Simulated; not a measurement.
**Ti₃Al: single-point calculation**

- system: Ti₃Al (8 atoms in the cell)
- method: DFT LDA, scalar-relativistic, plane waves, PAW, PAW set soft_1, no spin polarisation

The structure derives from an entry of the Crystallography Open Database. Figures and captions count atoms from 1; the log counts them from 0 in places.

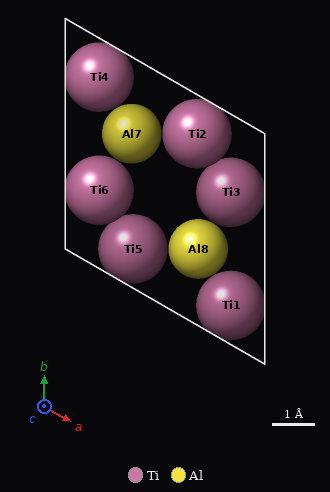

Figure 1. The structure as given in the input (spheres-only view of the cell of the calculation, along the c axis; atoms are numbered from 1 in the order of the input). An atom can appear more than once, as a periodic image.

**The input**
```yaml
crystal:
  lattice:
    - [5.5033, 0.0, 0.0]
    - [-2.75165, 4.7659976046, 0.0]
    - [0.0, 0.0, 4.7492]
  atoms:
    - { symbol: Ti, position: [0.8302530221, 0.1697469779, 0.25] }
    - { symbol: Ti, position: [0.6605060441, 0.8302530221, 0.75] }
    - { symbol: Ti, position: [0.8302530221, 0.6605060441, 0.25] }
    - { symbol: Ti, position: [0.1697469779, 0.8302530221, 0.75] }
    - { symbol: Ti, position: [0.3394939559, 0.1697469779, 0.25] }
    - { symbol: Ti, position: [0.1697469779, 0.3394939559, 0.75] }
    - { symbol: Al, position: [0.3333333333, 0.6666666667, 0.25] }
    - { symbol: Al, position: [0.6666666667, 0.3333333333, 0.75] }
basis:
  ecutwfc: 520.0
kpoints:
  mp_grid: { grid: [9, 9, 10] }
hamiltonian:
  xc: lda
  pseudopotentials: { kind: paw, paw: { folder: soft_1 } }
scf:
  occupations: { method: gaussian, width: 0.15 }
output:
  forces: true
  stress: true
  eigenvalues: true
  write_density: true
  write_potential: true
  elf: true
  volumetric_format: npy
```

Launched with:
```bash
dft run input.yaml --threads 4 --pin off --max-ram 8192MiB --backend cpu --events-out ev --progress --plain --runs-dir out
```

**Log**
```
Warning: [file] the record states the generating functional pbe (its physics header spells it `PBE`), which answers neither for hamiltonian.xc's functional nor for the lda family's — results may be inconsistent (PPs are generated against a specific XC)
Warning: [file] the record states the generating functional pbe (its physics header spells it `PBE`), which answers neither for hamiltonian.xc's functional nor for the lda family's — results may be inconsistent (PPs are generated against a specific XC)
Engine: dft, aarch64-unknown-linux-gnu
Pseudopotentials: kind: paw
Pseudopotential: Ti, paw, valence charge 12, recommended cutoff 420 eV (normal), [file]
Pseudopotential: Al, paw, valence charge 3, recommended cutoff 420 eV (normal), [file]
Functional definition: SPW92
  exchange = slater_x
  correlation = pw_c
Crystal: 8 atoms, lattice volume = 124.565 Å³
Basis set: ecut = 520 eV, 3359 PW (Γ)
Bands: 47, of which v1, the nominal top of the filled ones, is band 39 counted from 1 (38 counted from 0)
Symmetry: 24 space group operations
Space group: P63/mmc (ITA 194), of the structure as read, at distance tolerance 5.0e-5 Å
k-points: 72 of 810
Non-local potential: Ti, projectors of the file, l = 0: 3, l = 1: 2, l = 2: 3, l = 3: 1
Non-local potential: Al, projectors of the file, l = 0: 2, l = 1: 2, l = 2: 1
PAW form: soft (Blöchl's): semilocal exchange-correlation on the pseudo side does not see the compensation charge
PAW frozen core: Ti, regenerated for the run's functional, and the local potential with it (the file was generated under x = pbe(κ = 0.804, μ = 0.2195149727645171), c = pbe(β = 0.06672455060314922))
PAW frozen core: Al, regenerated for the run's functional, and the local potential with it (the file was generated under x = pbe(κ = 0.804, μ = 0.2195149727645171), c = pbe(β = 0.06672455060314922))
PAW one-centre angular grid: Ti, 590 points (default); XC on 64 Gauss nodes
PAW one-centre angular grid: Al, 110 points (default); XC on 64 Gauss nodes
Initial density: superposition of atomic densities (chi_scale 0.1, normalization cell, long waves kept (reshape's long-wave potential 0.00 eV rms))
Initial wavefunctions: pseudopotential atomic-orbital guess
Functional: x = slater, c = lda
SCF iter   1: F=—  HF=-15731.013066 eV  |F-HF|=—  |Δ(HF+E_count)|=         —  Δρ=5.12e-2  dr2=3.08e0  ethr=3.10e-3  ⟨swp⟩=6.8  Hψ=12194  notcnv=0
preconditioner: auto → Kerker (q_TF=auto, 2.524 Å⁻¹)  [metal: Δε(μ)=0.020 eV  Ē_g=3.266 eV  σ=0.150 eV  W_gap=0.07  n_scr=26 (ndim 8)  ℏωp=18.2 eV  f_vac=0.000  D(μ)=4.95/eV (n_scr^D=46)]
SCF iter   2: F=—  HF=-15730.089447 eV  |F-HF|=—  |Δ(HF+E_count)|=   9.24e-1  Δρ=2.28e-2  dr2=6.50e-1  ethr=3.10e-3  ⟨swp⟩=2.3  Hψ=5298  notcnv=0  defer=60
SCF iter   3: F=—  HF=-15729.851895 eV  |F-HF|=—  |Δ(HF+E_count)|=   2.38e-1  Δρ=5.92e-3  dr2=6.16e-2  ethr=8.33e-4  ⟨swp⟩=2.1  Hψ=4697  notcnv=0  defer=60
SCF iter   4: F=—  HF=-15729.830399 eV  |F-HF|=—  |Δ(HF+E_count)|=   2.15e-2  Δρ=1.11e-3  dr2=2.97e-3  ethr=7.90e-5  ⟨swp⟩=2.0  Hψ=4891  notcnv=0  defer=60
SCF iter   5: F=—  HF=-15729.829221 eV  |F-HF|=—  |Δ(HF+E_count)|=   1.18e-3  Δρ=2.31e-4  dr2=3.98e-5  ethr=3.81e-6  ⟨swp⟩=2.0  Hψ=4370  notcnv=0  defer=60
SCF iter   6: F=—  HF=-15729.829290 eV  |F-HF|=—  |Δ(HF+E_count)|=   6.97e-5  Δρ=5.71e-5  dr2=2.43e-6  ethr=5.10e-8  ⟨swp⟩=2.0  Hψ=4590  notcnv=0  defer=59
SCF iter   7: F=—  HF=-15729.829290 eV  |F-HF|=—  |Δ(HF+E_count)|=   8.06e-7  Δρ=1.23e-5  dr2=1.42e-7  ethr=3.11e-9  ⟨swp⟩=3.0  Hψ=6580  notcnv=0  defer=59
SCF iter   8: F=-15729.829290 eV  HF=-15729.829290 eV  |F-HF|=1.40e-9  |Δ(HF+E_count)|=   3.50e-8  Δρ=1.79e-6  dr2=2.73e-9  ethr=1.28e-10  ⟨swp⟩=13.0  Hψ=20016  notcnv=0
SCF 1 converged in 8 iterations: F = -15729.829290 eV  dr2 = 2.73e-9
  greatest PAW one-centre occupation: 0.998 electrons in one spin orbital (limit 2), on the Ti atom at site 5 (counted from 0), in its partial waves of l = 0
```

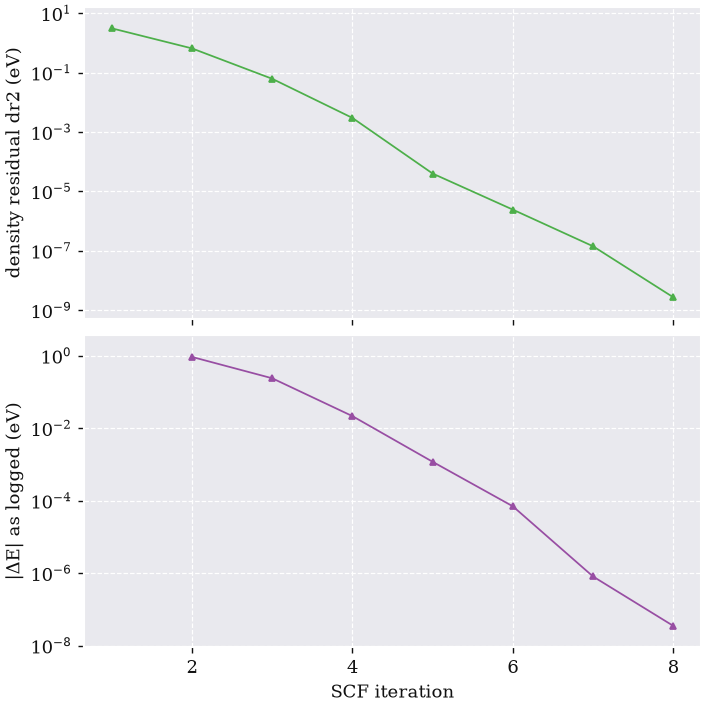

Figure 2. Convergence of the self-consistent field: density residual dr2 and size of the energy change against the SCF iteration. The residual falls at every step.

```
SCF converged after 8 iterations
Free energy (F): -15729.829290 eV
Harris-Foulkes:  -15729.829290 eV  (|F-HF|=1.40e-9)
Internal energy: -15729.769627 eV  (E = F + TS)
E sigma→0 (E₀):  -15729.799458 eV
Entropy (-TS):   -0.059662 eV (-7.458 meV/atom)
Fermi energy:    12.809949 eV
--- Per-component energies (eV) ---
  E_band       = -898.838150
  E_kinetic    = 1746.473229
  E_local      = -5794.504477  (includes V_loc(G=0)·N_el)
  E_nonlocal   = 415.553748
  E_hartree    = 2365.625784
  E_xc         = -770.438434
  E_vxc        = -935.464324  (∫ρ·V_xc dr)
  E_paw        = -6857.331731  (= ΣΔE_a)
  E_vpaw       = -1062.148162  (= ΣTr[D̂ρ^β])
  E_aug_tail   = -0.000156  (compensation charges beyond the density's cutoff)
  E_ewald      = -6837.214727
  E_core_change = 2.067137  (= ΣΔE_core)
  E_smearing   = -0.059662  (= −TS)
  E_closure    = -0.000000  (closes the sum)
  Σ components = -15729.829290   (vs F -15729.829290, Δ=0.00e0)
--- Forces (eV/Å), atoms counted from 1 ---
  atom   1  Ti     0.00725309    -0.00418757     0.00000000
  atom   2  Ti     0.00725309     0.00418757    -0.00000000
  atom   3  Ti     0.00000000     0.00837515    -0.00000000
  atom   4  Ti    -0.00725309     0.00418757    -0.00000000
  atom   5  Ti    -0.00725309    -0.00418757     0.00000000
  atom   6  Ti    -0.00000000    -0.00837515     0.00000000
  atom   7  Al     0.00000000    -0.00000000    -0.00000000
  atom   8  Al     0.00000000     0.00000000     0.00000000
  max |Σ_I F_I| component: 6.65e-18 eV/Å
--- Stress (GPa, compression-positive) ---
        3.856951       0.000000      -0.000000
       -0.000000       3.856951      -0.000000
       -0.000000      -0.000000      -7.194629
  P = ⅓ Tr σ = 0.1731 GPa (1.731 kbar)
--- Band table (eV; the first three rows and the last of 72) ---
  k-point 0: bands = ["-43.0647", "-42.9631", "-42.9138", "-42.9138", "-42.8658", "-42.8658", "-20.0408", "-19.9180", "-19.9132", "-19.7766", "-19.7766", "-19.7260", "-19.7260", "-19.6633", "-19.6633", "-19.4296", "-19.4113", "-19.4113", "-19.3730", "-19.2694", "-19.1796", "-19.1796", "-19.1786", "-19.1786", "4.9922", "7.6968", "10.1367", "10.4024", "10.7565", "10.7726", "10.7726", "11.0047", "11.0047", "11.5573", "11.5573", "11.7043", "11.7043", "12.1181", "12.1574", "12.9692", "13.5311", "13.5311", "13.5765", "13.5765", "13.9027", "14.9534", "15.0100"]
  k-point 1: bands = ["-43.0622", "-42.9656", "-42.9127", "-42.9127", "-42.8669", "-42.8669", "-20.0393", "-19.9434", "-19.8780", "-19.7947", "-19.7947", "-19.7354", "-19.7354", "-19.6374", "-19.6374", "-19.4257", "-19.4091", "-19.4091", "-19.3852", "-19.2734", "-19.1798", "-19.1798", "-19.1786", "-19.1786", "5.0631", "7.6414", "10.2462", "10.2929", "10.6139", "10.7923", "10.7923", "10.9899", "10.9899", "11.5904", "11.5904", "11.7215", "11.7215", "12.0908", "12.1785", "13.1565", "13.5384", "13.5384", "13.5785", "13.5785", "13.9560", "14.8231", "15.0106"]
  k-point 2: bands = ["-43.0551", "-42.9729", "-42.9092", "-42.9092", "-42.8703", "-42.8703", "-20.0347", "-19.9641", "-19.8286", "-19.8235", "-19.8235", "-19.7599", "-19.7599", "-19.5859", "-19.5859", "-19.4205", "-19.4145", "-19.4055", "-19.4055", "-19.2849", "-19.1804", "-19.1804", "-19.1789", "-19.1789", "5.2706", "7.4884", "10.0321", "10.1753", "10.6514", "10.8358", "10.8358", "10.9536", "10.9536", "11.6870", "11.6870", "11.7859", "11.7859", "12.0728", "12.2166", "13.4381", "13.4381", "13.5725", "13.6776", "13.6776", "14.1136", "14.4638", "14.9957"]
  k-point 71: bands = ["-42.9652", "-42.9652", "-42.9395", "-42.9395", "-42.8899", "-42.8899", "-19.8075", "-19.8075", "-19.7709", "-19.7709", "-19.7237", "-19.7237", "-19.5881", "-19.5881", "-19.5662", "-19.5662", "-19.4792", "-19.4792", "-19.3970", "-19.3970", "-19.3478", "-19.3478", "-19.2537", "-19.2537", "7.5042", "7.5042", "8.9991", "8.9991", "9.8609", "9.8609", "11.2671", "11.2671", "11.6554", "11.6554", "12.3620", "12.3620", "12.4263", "12.4263", "12.6747", "12.6747", "13.2927", "13.2927", "13.7237", "13.7237", "13.9859", "13.9859", "14.2318"]
```

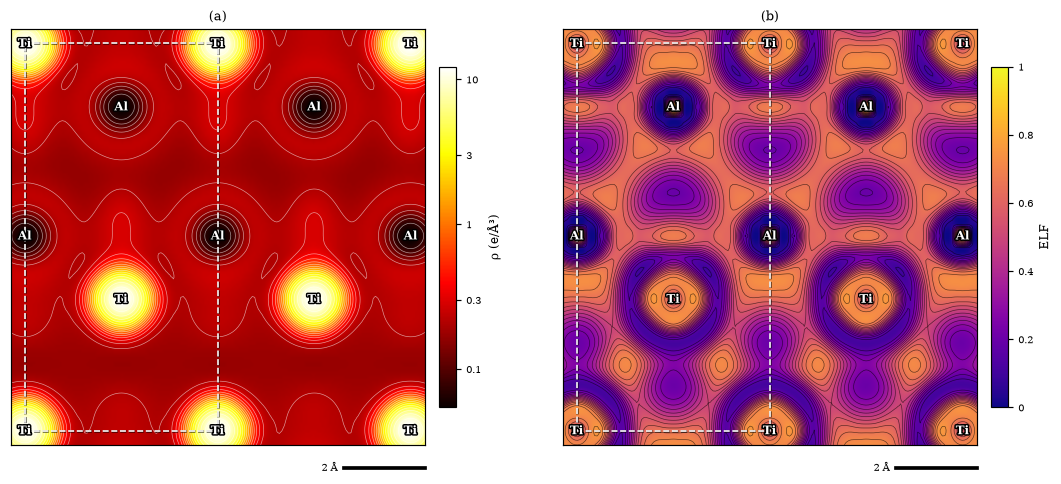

Figure 3. (a) valence electron density; (b) ELF on the (110) plane of the conventional cell. Ti–Al (2.84 Å): ρ at the midpoint is about 0.21 e/Å³; the ELF is about 0.35 at the midpoint, as expected for metallic bonding. Away from the nuclei the density in this plane falls to 0.17 e/Å³ at its lowest.  The strong features right at Ti lie inside the PAW spheres (semicore, d or f shells) and say nothing about bonding. Core electrons are frozen (PAW), so the fields are smoothed inside the atomic spheres.

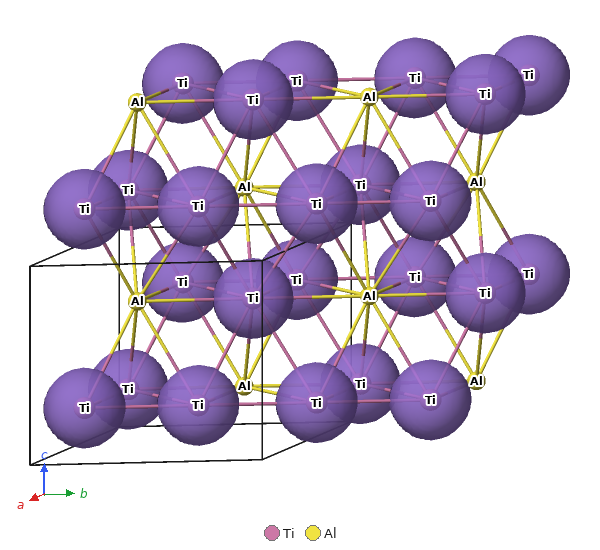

Figure 4. Isosurface of the valence charge density (pseudo) at 0.5 e/Å³ (purple), seen slightly off an axis. Sticks mark near contacts. The outline is the cell set on symmetry axes. At this value the density breaks into separate islands; it holds about 70 % of the electrons treated as valence (semicore included). It is pinched off along the Ti–Ti (2.70 Å), Ti–Al (2.75 Å), Ti–Ti (2.80 Å) and Ti–Al (2.84 Å) contacts. On the grid the lowest density along these lines, outside the cores, is 0.25 e/Å³ (Ti–Ti, 2.70 Å), 0.23 e/Å³ (Ti–Al, 2.75 Å), 0.22 e/Å³ (Ti–Ti, 2.80 Å) and 0.21 e/Å³ (Ti–Al, 2.84 Å).

**Results in brief**

- outcome: converged
- space group (tolerance 0.01 Å): P6₃/mmc (194)
- electrons treated: 78
- free energy: −15729.8293 eV
- Fermi energy: 12.810 eV
- gap on the k-point mesh: none (metallic)
- pressure: 0.17 GPa
- largest force (length of the vector): 0.008 eV/Å
- hardware: 4 threads of Arm Neoverse V2, 24 GiB of memory available, shared host
- wall time: 13 s (CPU time 51 s)
- peak memory: 0.72 GiB

**Remarks**

Warnings of the run: the PAW datasets were made with another functional.
